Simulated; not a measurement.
# Charge states of V_La in La₂O₃

A La vacancy (V_La) in La₂O₃ (P3̄m1), in a supercell of 90 atoms. The energies are PBEsol results of an electronic-structure code. Zero on the horizontal axis is the valence edge.

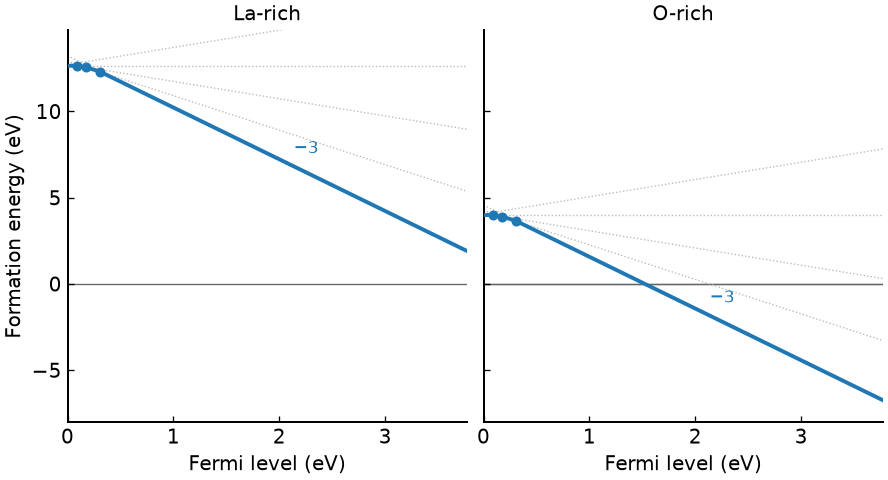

From the valence edge to the conduction edge the lowest charge state goes 0 → −1 → −2 → −3. The transition levels are ε(0/−1) = 0.09 eV, ε(−1/−2) = 0.18 eV and ε(−2/−3) = 0.31 eV above the valence edge. ε(0/−1) and ε(−1/−2) lie so close to a band edge that a cell of 90 atoms can't tell them from shallow levels. ε(+1/0) lies less than 0.2 eV outside the gap, too little to rule it out inside. The range of −1 and −2 is narrower than the shift that the finite-size corrections give these levels, so it is uncertain. Going from La-rich to O-rich conditions lowers all formation energies by 8.65 eV and leaves the transition levels where they are. Dotted lines continue the other charge states. Under O-rich conditions the energy falls below zero for some positions of the Fermi level, where the crystal would take up the defect by itself. Compounds other than the host aren't considered in these limits. Charge states from +1 to −3 were run. The corrections for finite cell size reach 1.58 eV. PBEsol gives a gap of 3.77 eV, probably less than the measured one, and it can misplace deep levels by an eV or more.

Values given without a source come from calculations.

Measured cost of this study's runs, whether or not they are used above, on shared hosts:

| run | level | formula | atoms | charge | k-mesh | cutoff | hardware | runs | wall time |
| --- | --- | --- | --- | --- | --- | --- | --- | --- | --- |
| cell relaxation | PBEsol | La2O3 | 5 | 0 | 8×8×5 | 420 eV | 1 × NVIDIA GB200 (shared by up to 2 runs) with 32 threads of Arm Neoverse V2 | 1 | 3.9 s |
| DFPT phonons | PBEsol | La2O3 | 5 | 0 | 7×7×4 | 420 eV | 1 × NVIDIA GB200 (shared by up to 2 runs) with 32 threads of Arm Neoverse V2 | 1 | 13 s |
| SCF | PBEsol | La2O3 | 5 | 0 | 8×8×5 | 420 eV | 1 × NVIDIA GB200 (shared by up to 2 runs) with 32 threads of Arm Neoverse V2 | 1 | 0.99 s |
| SCF | PBEsol | La2O3 | 90 | 0 | 1×1×1 to 2×2×2 | 420 eV | 1 × NVIDIA GB200 (shared by up to 2 runs) with 32 threads of Arm Neoverse V2 | 2 | 1.4 to 3.5 s each |
| relaxation of atoms | PBEsol | La2O3 | 90 | 0 | 1×1×1 | 420 eV | 1 × NVIDIA GB200 (shared by up to 2 runs) with 32 threads of Arm Neoverse V2 | 2 | 2.5 to 5.5 s each |
| relaxation of atoms | PBEsol | La35O54 | 89 | -3 to +1 | 1×1×1 | 420 eV | 1 × NVIDIA GB200 (shared by up to 2 runs) with 32 threads of Arm Neoverse V2 | 3 | 6.2 to 14 s each |
| relaxation of atoms | PBEsol, spin-polarised | La35O54 | 89 | -2 to +1 | 1×1×1 | 420 eV | 1 × NVIDIA GB200 (shared by up to 2 runs) with 32 threads of Arm Neoverse V2 | 5 | 13 to 25 s each |
| relaxation of atoms | PBEsol | La2O3 | 5 in the unit cell | 0 | 1×1×1 | 420 eV | 1 × NVIDIA GB200 (shared by up to 2 runs) with 32 threads of Arm Neoverse V2 | 1 | 3.4 s |
| SCF and bands | PBEsol | La2O3 | 5 | 0 | 8×8×5 | 420 eV | 1 × NVIDIA GB200 (shared by up to 2 runs) with 32 threads of Arm Neoverse V2 | 2 | 3.4 to 4.8 s each |
| SCF, from a saved state | PBEsol | La35O54 | 89 | -3 to +1 | 2×2×2 | 420 eV | 1 × NVIDIA GB200 (shared by up to 2 runs) with 32 threads of Arm Neoverse V2 | 3 | 5.3 to 6.5 s each |
| SCF, from a saved state | PBEsol, spin-polarised | La35O54 | 89 | 0 | 2×2×2 | 420 eV | 1 × NVIDIA GB200 (shared by up to 2 runs) with 32 threads of Arm Neoverse V2 | 6 | 8.3 to 52 s each |
| SCF and fields at the nuclei, from a saved state | PBEsol, spin-polarised | La35O54 | 89 | -2 to +1 | 2×2×2 | 420 eV | 1 × NVIDIA GB200 (shared by up to 2 runs) with 32 threads of Arm Neoverse V2 | 5 | 12 to 15 s each |
| place-levels (post-processing) | PBEsol | La35O54 | 89 | 0 | – | – | 32 threads of Arm Neoverse V2 | 1 | 1 s |

Each time is that of one step. Some steps read the files of earlier runs, which need not all be listed here.
